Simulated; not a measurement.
The system is CrCl3, space group R-3.

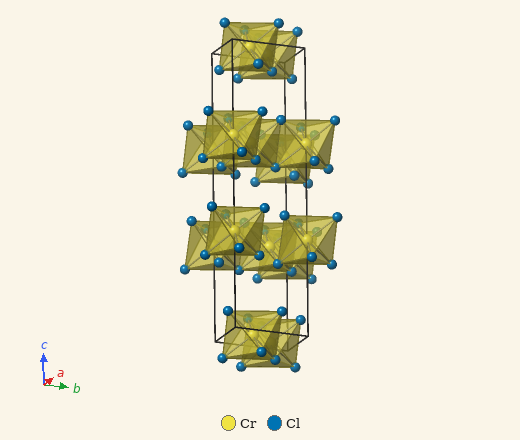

The structure (chromium yellow, chlorine blue). Some periodic images of atoms are drawn too.

```xyz
8
Lattice="2.9981 1.7309 5.9617 -2.9981 1.7309 5.9617 0.0000 -3.4619 5.9617" Properties=species:S:1:pos:R:3 pbc="T T T"
Cr    0.0000    0.0000    5.9642
Cr    0.0000    0.0000   11.9210
Cl    1.9326   -0.1176    7.2973
Cl    1.0681    1.6149   10.5879
Cl   -1.0681   -1.6149    7.2973
Cl    0.8645   -1.7325   10.5879
Cl   -1.9326    0.1176   10.5879
Cl   -0.8645    1.7325    7.2973
```

Level of theory: PBE with U = 3.5 eV on Cr d; plane-wave spin-polarised DFT, collinear, default PAW files, exchange couplings from one run's states. Settings: cutoff 420 eV, 6×6×6 k-mesh, Fermi-Dirac occupations, smearing width 0.1 eV, search for lower states off, 6×6×6 mesh for the sums, bands up to c52, starting moments 2.8 2.8 0 0 0 0 0 0 μB. The run is spin-polarised. Functional: PBE with U = 3.5 eV on Cr d. Couplings at constrained moments. The cell is a computed entry of a database, at its computed volume; whether it is the phase that this substance takes at low temperature was not checked, so the results belong to this structure alone. Left out of this account: 1 Monte Carlo run that failed a check (kept pairs that miss the full mean field or do not join the spins in all directions, a cold end out of equilibrium, or a doubtful anisotropy). The program's own search for lower states was off in the run that this rests on.

Adiabatic magnons with no anisotropy gap and no damping.

Q: Predict the magnon branches.

Without anisotropy a common turn of all spins costs nothing, so the lowest branch starts at zero at Γ. It rises as q², as in a ferromagnet. The highest branch reaches 33.2 meV on this path, at T. No branch goes negative on this path.

Magnon branches along the path, in meV:

```
point  branch 1  branch 2
    Γ       0.0      33.0
    T       0.8      33.2
   H2      15.0      22.3
   H0      15.0      22.3
    L      12.7      24.1
    Γ       0.0      33.0
   S0      17.1      20.4
```

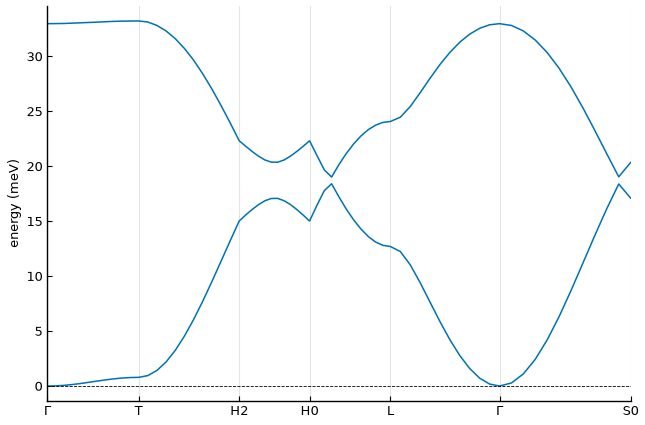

Magnon branches along the path.

Cost of the run (SCF, exchange couplings and bands, from a saved state, PBE+U, spin-polarised, CrCl3, 8 atoms, k-mesh 6×6×6, cutoff 420 eV): 5.1 min of wall time on 4 threads of Arm Neoverse V2, shared host. The earlier runs whose files it reads are not counted.

[Logs and program files are shortened in this print: banners, set-up blocks, solver, clock and traceback lines can be left out without a mark of their own.]

[Logs are printed without paths, hosts, clocks, repeated set-up lines and the standing remarks that a program may print on its own settings, such as how far it seeks lower states.]

[Hosts, paths, dates, database ids (printed as entryN), source tags and the programs' standing remarks are cut or masked in the printed files.]

[Where a cell is said to come from a database of computed structures, the database is the Materials Project.]
